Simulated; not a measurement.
**Molecular dynamics of CH$_{5}$GaO$_{2}$**

System: CH$_{5}$GaO$_{2}$.
Method: RKS BLYP-d3bjatm/6-31G*.

The geometry comes from this level: PBE0-D4/def2-TZVP. Figures and captions count atoms from 1; the log counts them from 0 in places.

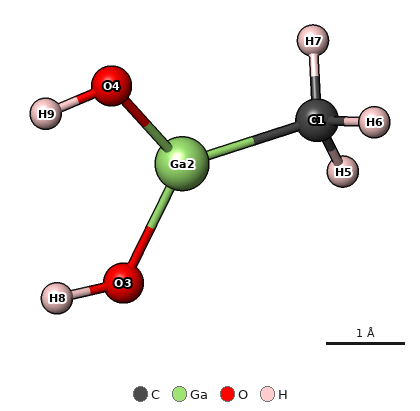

**Figure 1.** The structure as given in the input (ball-and-stick view, seen at a tilt; atoms are numbered from 1 in the order of the input). Sticks mark near contacts.

**Results in brief**

| quantity | value |
| --- | --- |
| outcome | finished |
| mean temperature over the second half | 1103 K |
| trajectory | 20 steps, 10 fs |
| ensemble | nvt_langevin |
| temperature in the input | 1500 K |
| time step | 0.5 fs |
| potential energy (last step) | −57584.7856 eV |
| mean-field energy (last step) | −57584.5083 eV |
| dispersion energy (last step) | −0.2773 eV |
| SCF solution under orbital rotations (last step) | stable |
| largest force (length of the vector) (last step) | 3.522 eV/Å |
| dipole moment (last step) | 1.27 D |
| hardware | 4 threads of Intel Xeon, 15 GiB of memory available, shared host |
| wall time | 13 s (CPU time 47 s) |
| peak memory | 0.41 GiB |

**Notes**

So short a trajectory is not equilibrated. The logged temperature at the start can lie below the typed one, since it is counted over all degrees of freedom.

**Input**
```yaml
crystal:
  periodic: [false, false, false]
  atoms:
    - {symbol: C, position_ang: [0.139485, 0.740573, -1.385607]}
    - {symbol: Ga, position_ang: [-0.022304, -0.180408, 0.314934]}
    - {symbol: O, position_ang: [0.237878, -1.947537, 0.443198]}
    - {symbol: O, position_ang: [-0.435670, 0.706754, 1.814801]}
    - {symbol: H, position_ang: [0.259764, 0.024460, -2.197885]}
    - {symbol: H, position_ang: [1.005296, 1.404870, -1.368073]}
    - {symbol: H, position_ang: [-0.746583, 1.349900, -1.568842]}
    - {symbol: H, position_ang: [0.141200, -2.314485, 1.323616]}
    - {symbol: H, position_ang: [-0.490666, 0.169572, 2.606956]}
basis:
  gaussian: {orbitals: "6-31G*"}
hamiltonian: {xc: {name: BLYP}, dispersion: d3bjatm}
md: {timestep: 0.5 fs, n_steps: 20, ensemble: nvt_langevin, temperature: 1500, initial_velocities: maxwell_boltzmann, friction: 0.01, seed: 683}
```

Launched with:
```bash
dft run in.yaml --threads 4 --pin off --events-out ev --progress --plain --max-ram 10444MiB
```

**Output**
```
Functional definition: BLYP
  name "BLYP"
  cite "Becke, Phys. Rev. A 38, 3098 (1988) doi:10.1103/PhysRevA.38.3098"
  cite "Lee, Yang & Parr, Phys. Rev. B 37, 785 (1988) doi:10.1103/PhysRevB.37.785"
  parameter beta = 0.0042
  parameter a = 0.04918
  parameter b = 0.132
  parameter c = 0.2533
  parameter d = 0.349
  exchange = b88_x(beta = beta)
  correlation = lyp_c(a = a, b = b, c = c, d = d)
1057 factors; their error is unknown
mean field evaluation 1: about -57565.4941 eV, gradient 1.0e2 eV
mean field evaluation 2: about -57493.2794 eV, gradient 2.1e2 eV
mean field evaluation 4: about -57584.2239 eV, gradient 1.8e1 eV
mean field evaluation 8: about -57584.9491 eV, gradient 3.1e-1 eV
mean field evaluation 16: about -57584.9127 eV, gradient 5.5e-5 eV
mean field -57584.91273722 eV, -2116.2065106369 hartree, gradient 5.5e-5 eV, S^2 0.000000; 0 other end points of the search recorded, 0 dependent functions left out
the calculation of the forces begins
reference -57584.91309244 eV, -2116.2065236912 hartree; 29, 29 occupied and 61, 61 virtual orbitals, 1057 factors
md step     0: t =     0.00 fs  T =  1333.3 K  F+E_penalty+E_count = -57585.19199882 eV  E_kin = 1.551120 eV  (28 SCF iters)
these checks for a lower state are left out or cut short: starts, cluster_reference, orbital_swaps, neighbouring_geometries, increment
1057 factors; their error is unknown
mean field -57584.90686849 eV, -2116.2062949652 hartree, gradient 2.0e-5 eV, S^2 0.000000; 0 other end points of the search recorded, 0 dependent functions left out
[... from here on the field's lines of each further geometry are left out, up to the last ...]
md step     1: t =     0.50 fs  T =  1303.3 K  F+E_penalty+E_count = -57585.18593040 eV  E_kin = 1.516216 eV  (30 SCF iters, 3 dispersion substeps)
md step     2: t =     1.00 fs  T =  1219.4 K  F+E_penalty+E_count = -57585.15122119 eV  E_kin = 1.418541 eV  (31 SCF iters, 3 dispersion substeps)
md step     3: t =     1.50 fs  T =  1133.6 K  F+E_penalty+E_count = -57585.09603585 eV  E_kin = 1.318782 eV  (30 SCF iters, 3 dispersion substeps)
md step     4: t =     2.00 fs  T =  1139.4 K  F+E_penalty+E_count = -57585.03389417 eV  E_kin = 1.325497 eV  (31 SCF iters, 3 dispersion substeps)
md step     5: t =     2.50 fs  T =  1092.6 K  F+E_penalty+E_count = -57584.96995150 eV  E_kin = 1.271061 eV  (30 SCF iters, 3 dispersion substeps)
md step     6: t =     3.00 fs  T =  1071.6 K  F+E_penalty+E_count = -57584.90949770 eV  E_kin = 1.246664 eV  (31 SCF iters, 3 dispersion substeps)
md step     7: t =     3.50 fs  T =   996.6 K  F+E_penalty+E_count = -57584.85438235 eV  E_kin = 1.159350 eV  (31 SCF iters, 3 dispersion substeps)
md step     8: t =     4.00 fs  T =   912.3 K  F+E_penalty+E_count = -57584.80286065 eV  E_kin = 1.061281 eV  (31 SCF iters, 3 dispersion substeps)
md step     9: t =     4.50 fs  T =   966.2 K  F+E_penalty+E_count = -57584.75858239 eV  E_kin = 1.123983 eV  (31 SCF iters, 3 dispersion substeps)
md step    10: t =     5.00 fs  T =  1005.0 K  F+E_penalty+E_count = -57584.73322827 eV  E_kin = 1.169146 eV  (31 SCF iters, 3 dispersion substeps)
md step    11: t =     5.50 fs  T =   945.8 K  F+E_penalty+E_count = -57584.73134040 eV  E_kin = 1.100308 eV  (32 SCF iters, 3 dispersion substeps)
md step    12: t =     6.00 fs  T =  1013.3 K  F+E_penalty+E_count = -57584.74779911 eV  E_kin = 1.178774 eV  (30 SCF iters, 3 dispersion substeps)
md step    13: t =     6.50 fs  T =  1067.8 K  F+E_penalty+E_count = -57584.77444445 eV  E_kin = 1.242249 eV  (31 SCF iters, 3 dispersion substeps)
md step    14: t =     7.00 fs  T =  1115.7 K  F+E_penalty+E_count = -57584.79529005 eV  E_kin = 1.297938 eV  (32 SCF iters, 3 dispersion substeps)
md step    15: t =     7.50 fs  T =  1099.0 K  F+E_penalty+E_count = -57584.79835972 eV  E_kin = 1.278502 eV  (31 SCF iters, 3 dispersion substeps)
md step    16: t =     8.00 fs  T =  1156.8 K  F+E_penalty+E_count = -57584.78344199 eV  E_kin = 1.345707 eV  (31 SCF iters, 3 dispersion substeps)
md step    17: t =     8.50 fs  T =  1181.6 K  F+E_penalty+E_count = -57584.76342172 eV  E_kin = 1.374627 eV  (31 SCF iters, 3 dispersion substeps)
md step    18: t =     9.00 fs  T =  1184.3 K  F+E_penalty+E_count = -57584.75321234 eV  E_kin = 1.377701 eV  (29 SCF iters, 3 dispersion substeps)
md step    19: t =     9.50 fs  T =  1150.3 K  F+E_penalty+E_count = -57584.76031703 eV  E_kin = 1.338197 eV  (30 SCF iters, 3 dispersion substeps)
the calculation of the forces begins
reference -57584.50831083 eV, -2116.1916482414 hartree; 29, 29 occupied and 61, 61 virtual orbitals, 1057 factors
1057 factors; their error is unknown
mean field evaluation 192: about -57584.5080 eV, gradient 1.3e-3 eV
mean field -57584.50795877 eV, -2116.1916353033 hartree, gradient 1.9e-5 eV, S^2 0.000000; 1 other end points of the search recorded, 0 dependent functions left out
the calculation of the forces begins
reference -57584.50831083 eV, -2116.1916482414 hartree; 29, 29 occupied and 61, 61 virtual orbitals, 1057 factors
md step    20: t =    10.00 fs  T =  1215.2 K  F+E_penalty+E_count = -57584.78521996 eV  E_kin = 1.413672 eV  (29 SCF iters, 3 dispersion substeps)
```

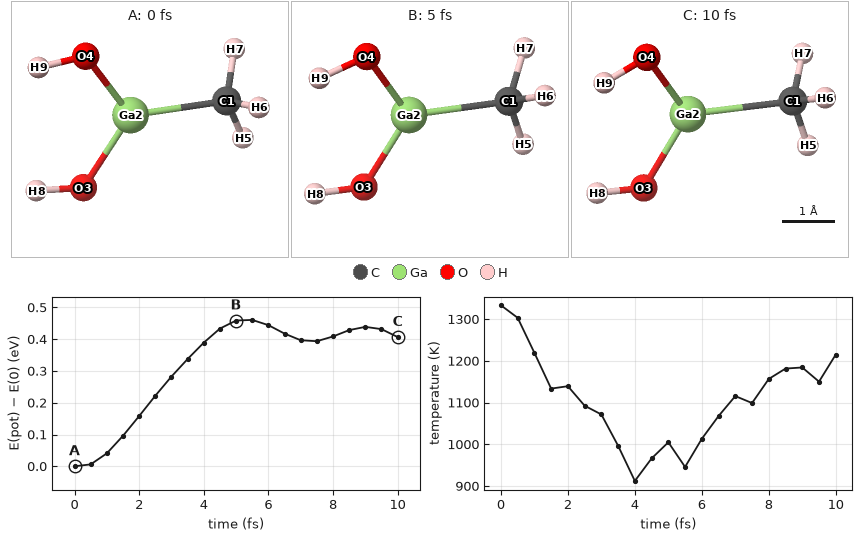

**Figure 2.** Frames of the molecular dynamics (ball-and-stick, seen at a tilt) above the curves, on which the letters mark them. The trajectory kept here has 21 frames over 10 fs. The temperature starts at 1333 K, ranges from 912 to 1333 K and averages 1103 K over the second half. The potential energy ends 0.407 eV above its first value. After an unweighted best fit of the last frame on the first, the root-mean-square displacement is 0.17 Å, and H9 has moved furthest (0.27 Å).

```
Total energy: -57584.78557203 eV, -2116.2018374024 hartree
Atom 0 at     0.259260     0.855999    -1.431749 Å, force    -1.927202    -1.105147     1.218347 eV/Å
Atom 1 at    -0.069084    -0.209417     0.321592 Å, force     0.223036     3.006716    -1.821082 eV/Å
Atom 2 at     0.432962    -1.869252     0.507377 Å, force     0.568220    -1.561212    -0.806602 eV/Å
Atom 3 at    -0.507325     0.733663     1.812306 Å, force    -0.187544     0.209806    -0.265890 eV/Å
Atom 4 at     0.704306     0.159391    -2.088615 Å, force     0.420792    -1.064449    -1.236674 eV/Å
Atom 5 at     0.889436     1.689648    -1.385729 Å, force     1.402181     1.497995     0.814030 eV/Å
Atom 6 at    -0.685424     1.249622    -1.827459 Å, force    -0.256039    -0.335777    -0.109898 eV/Å
Atom 7 at     0.360286    -2.253519     1.382637 Å, force    -0.131915    -0.364055     0.916699 eV/Å
Atom 8 at    -0.397640    -0.004187     2.424614 Å, force    -0.111529    -0.283877     1.291070 eV/Å
Dipole moment:    -0.011302    -0.249374     0.089971 e Å
```

**Trajectory as extended XYZ (Å, eV, eV/Å), 11 of the 21 frames kept, from step=0 to step=20**
```
9
Properties=species:S:1:pos:R:3:forces:R:3 step=0 time_fs=0.0 energy=-57585.19200 temperature=1333.3
C     0.1395    0.7406   -1.3856    0.0185   0.1047  -0.1364
Ga   -0.0223   -0.1804    0.3149    0.0191   0.1196  -0.2151
O     0.2379   -1.9475    0.4432    0.2565  -0.5216  -0.9833
O    -0.4357    0.7068    1.8148   -0.1582   1.1168  -0.1357
H     0.2598    0.0245   -2.1979    0.0309  -0.2358  -0.2396
H     1.0053    1.4049   -1.3681    0.2748   0.1793   0.0308
H    -0.7466    1.3499   -1.5688   -0.2873   0.1606  -0.0406
H     0.1412   -2.3145    1.3236   -0.1189  -0.2951   0.9465
H    -0.4907    0.1696    2.6070   -0.0354  -0.6285   0.7734
9
Properties=species:S:1:pos:R:3:forces:R:3 step=2 time_fs=1.0 energy=-57585.15122 temperature=1219.4
C     0.1494    0.7495   -1.3878    0.6597   0.0580  -0.7896
Ga   -0.0267   -0.1860    0.3154   -0.0076   0.7034  -0.3566
O     0.2533   -1.9354    0.4490    0.2616  -1.0444  -0.5023
O    -0.4424    0.7118    1.8138   -0.1524   1.0552  -0.2355
H     0.2989   -0.0112   -2.2089   -0.0436   0.7461   0.5466
H     0.9900    1.4894   -1.3625   -0.1204  -0.6704   0.0165
H    -0.7192    1.3764   -1.6030   -0.4732  -0.1377  -0.0438
H     0.1574   -2.3261    1.3305   -0.0741  -0.0621   0.4501
H    -0.4771    0.1392    2.5802   -0.0501  -0.6481   0.9145
9
Properties=species:S:1:pos:R:3:forces:R:3 step=4 time_fs=2.0 energy=-57585.03389 temperature=1139.4
C     0.1594    0.7569   -1.3907    0.7699   0.4093  -1.1208
Ga   -0.0315   -0.1912    0.3156   -0.0361   1.2541  -0.5155
O     0.2686   -1.9237    0.4540    0.2584  -1.6697   0.1517
O    -0.4480    0.7176    1.8114   -0.1645   0.6537   0.1292
H     0.3376   -0.0341   -2.2119   -0.1118   1.3155   0.8929
H     0.9689    1.5650   -1.3613   -0.2755  -1.3286   0.0380
H    -0.7028    1.4031   -1.6361   -0.3749  -0.5889   0.0220
H     0.1742   -2.3380    1.3419   -0.0137   0.2699  -0.2124
H    -0.4628    0.1031    2.5579   -0.0519  -0.3153   0.6149
9
Properties=species:S:1:pos:R:3:forces:R:3 step=6 time_fs=3.0 energy=-57584.90950 temperature=1071.6
C     0.1704    0.7638   -1.3946    0.5428   0.9123  -1.1405
Ga   -0.0368   -0.1962    0.3162   -0.0560   1.7412  -0.7152
O     0.2870   -1.9130    0.4593    0.2889  -2.1273   0.5346
O    -0.4542    0.7229    1.8082   -0.1660  -0.0661   0.8482
H     0.3763   -0.0361   -2.2052   -0.1526   1.4671   0.8705
H     0.9452    1.6221   -1.3631   -0.1991  -1.6977   0.1023
H    -0.6895    1.4300   -1.6658   -0.2031  -1.0406   0.1116
H     0.1958   -2.3391    1.3526    0.0153   0.4548  -0.5832
H    -0.4492    0.0652    2.5456   -0.0702   0.3563  -0.0283
9
Properties=species:S:1:pos:R:3:forces:R:3 step=8 time_fs=4.0 energy=-57584.80286 temperature=912.3
C     0.1831    0.7716   -1.3996    0.2548   1.2501  -0.9934
Ga   -0.0418   -0.2003    0.3165   -0.0677   2.1404  -0.8887
O     0.3059   -1.9031    0.4660    0.3499  -2.4420   0.7019
O    -0.4606    0.7265    1.8050   -0.1462  -0.5798   1.3067
H     0.4171   -0.0302   -2.1894   -0.1671   1.4155   0.6716
H     0.9234    1.6628   -1.3700   -0.0174  -1.8333   0.1978
H    -0.6776    1.4456   -1.6960   -0.1072  -1.3478   0.1776
H     0.2250   -2.3407    1.3597    0.0112   0.5581  -0.7490
H    -0.4377    0.0377    2.5359   -0.1104   0.8388  -0.4246
9
Properties=species:S:1:pos:R:3:forces:R:3 step=10 time_fs=5.0 energy=-57584.73323 temperature=1005.0
C     0.1967    0.7814   -1.4033   -0.1225   1.3849  -0.8283
Ga   -0.0464   -0.2036    0.3164   -0.0814   2.4851  -1.0492
O     0.3256   -1.8939    0.4725    0.4097  -2.6933   0.8515
O    -0.4672    0.7289    1.8024   -0.1139  -0.9300   1.5393
H     0.4582   -0.0159   -2.1707   -0.1383   1.2281   0.4098
H     0.9023    1.6901   -1.3780    0.2360  -1.7388   0.3102
H    -0.6696    1.4478   -1.7294   -0.0349  -1.5226   0.2541
H     0.2527   -2.3372    1.3684    0.0061   0.6343  -0.8890
H    -0.4271    0.0139    2.5219   -0.1609   1.1523  -0.5983
9
Properties=species:S:1:pos:R:3:forces:R:3 step=12 time_fs=6.0 energy=-57584.74780 temperature=1013.3
C     0.2105    0.7937   -1.4086   -0.4321   1.1420  -0.4576
Ga   -0.0506   -0.2065    0.3170   -0.0706   2.7555  -1.2405
O     0.3472   -1.8864    0.4792    0.4658  -2.7208   0.7618
O    -0.4723    0.7299    1.8026   -0.0963  -0.9891   1.4401
H     0.4984    0.0113   -2.1541   -0.0428   0.8495   0.0694
H     0.8836    1.7024   -1.3850    0.5768  -1.3526   0.4257
H    -0.6593    1.4290   -1.7583   -0.1993  -1.4024   0.2328
H     0.2780   -2.3246    1.3740   -0.0093   0.5534  -0.7733
H    -0.4201   -0.0006    2.5036   -0.1923   1.1644  -0.4583
9
Properties=species:S:1:pos:R:3:forces:R:3 step=14 time_fs=7.0 energy=-57584.79529 temperature=1115.7
C     0.2241    0.8083   -1.4153   -0.9006   0.6454   0.1300
Ga   -0.0550   -0.2084    0.3180   -0.0295   2.9486  -1.4368
O     0.3689   -1.8805    0.4871    0.5267  -2.4070   0.1948
O    -0.4796    0.7305    1.8051   -0.0870  -0.7700   1.0286
H     0.5404    0.0520   -2.1383    0.1180   0.2291  -0.4190
H     0.8673    1.7005   -1.3936    1.0522  -0.5800   0.5629
H    -0.6538    1.3986   -1.7785   -0.4249  -1.1531   0.1369
H     0.2936   -2.3038    1.3706   -0.0500   0.2110  -0.1638
H    -0.4098   -0.0054    2.4811   -0.2049   0.8760  -0.0337
9
Properties=species:S:1:pos:R:3:forces:R:3 step=16 time_fs=8.0 energy=-57584.78344 temperature=1156.8
C     0.2365    0.8252   -1.4208   -1.5118  -0.0478   0.7886
Ga   -0.0594   -0.2097    0.3195    0.0227   3.0787  -1.6221
O     0.3898   -1.8757    0.4941    0.6046  -1.8973  -0.6891
O    -0.4886    0.7318    1.8076   -0.0950  -0.4966   0.5882
H     0.5878    0.0936   -2.1156    0.3360  -0.4722  -0.9739
H     0.8596    1.6913   -1.3951    1.5454   0.4457   0.6925
H    -0.6548    1.3597   -1.7970   -0.5811  -0.8632   0.0177
H     0.3138   -2.2799    1.3629   -0.1230  -0.2749   0.7665
H    -0.4013   -0.0085    2.4574   -0.1979   0.5276   0.4315
9
Properties=species:S:1:pos:R:3:forces:R:3 step=18 time_fs=9.0 energy=-57584.75321 temperature=1184.3
C     0.2488    0.8409   -1.4265   -2.0689  -0.6757   1.2281
Ga   -0.0640   -0.2101    0.3205    0.1012   3.1097  -1.7532
O     0.4118   -1.8714    0.5009    0.6280  -1.6106  -1.0698
O    -0.4982    0.7326    1.8098   -0.1273  -0.1949   0.1838
H     0.6435    0.1296   -2.0949    0.5016  -1.0174  -1.3517
H     0.8679    1.6829   -1.3926    1.7635   1.3178   0.7909
H    -0.6672    1.3096   -1.8140   -0.4741  -0.6106  -0.0567
H     0.3359   -2.2622    1.3668   -0.1550  -0.4845   1.1775
H    -0.3971   -0.0093    2.4382   -0.1689   0.1662   0.8510
9
Properties=species:S:1:pos:R:3:forces:R:3 step=20 time_fs=10.0 energy=-57584.78522 temperature=1215.2
C     0.2593    0.8560   -1.4317   -1.9272  -1.1051   1.2183
Ga   -0.0691   -0.2094    0.3216    0.2230   3.0067  -1.8211
O     0.4330   -1.8693    0.5074    0.5682  -1.5612  -0.8066
O    -0.5073    0.7337    1.8123   -0.1875   0.2098  -0.2659
H     0.7043    0.1594   -2.0886    0.4208  -1.0644  -1.2367
H     0.8894    1.6896   -1.3857    1.4022   1.4980   0.8140
H    -0.6854    1.2496   -1.8275   -0.2560  -0.3358  -0.1099
H     0.3603   -2.2535    1.3826   -0.1319  -0.3641   0.9167
H    -0.3976   -0.0042    2.4246   -0.1115  -0.2839   1.2911
```
